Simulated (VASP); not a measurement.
# Magnetic order in a calculation of ZnCr₂Se₄

ZnCr₂Se₄, cubic, space group Fd3̄m (No. 227). Collinear spins, PBE+U in VASP. Red arrows stand for moments up, blue ones for moments down; the arrows' direction in space is only a way to draw them. Other atoms are drawn small. Thin lines mark a cell that repeats in the calculation.

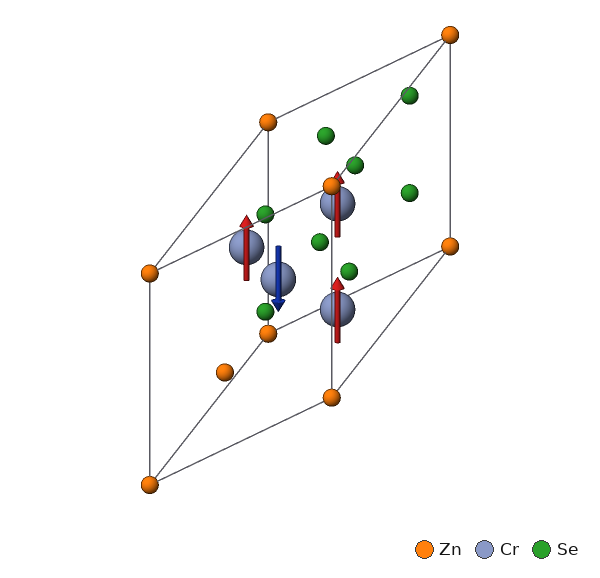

The Cr atoms carry 3.09 to 3.16 μB each, as VASP attributes them to the atoms. Weaker moments, up to 0.13 μB on Se, have no arrow. The moments don't cancel: 6.00 μB remain in this cell. One run doesn't tell whether another order has a lower energy.

Run time: 4.2 min on 4 MPI ranks of Intel Xeon Platinum 8375C at 2.90GHz (Ice Lake), shared host (VASP, SCF, PBE+U, spin-polarised, ZnCr2Se4, 14 atoms, k-mesh 6×6×6, cutoff 350 eV).
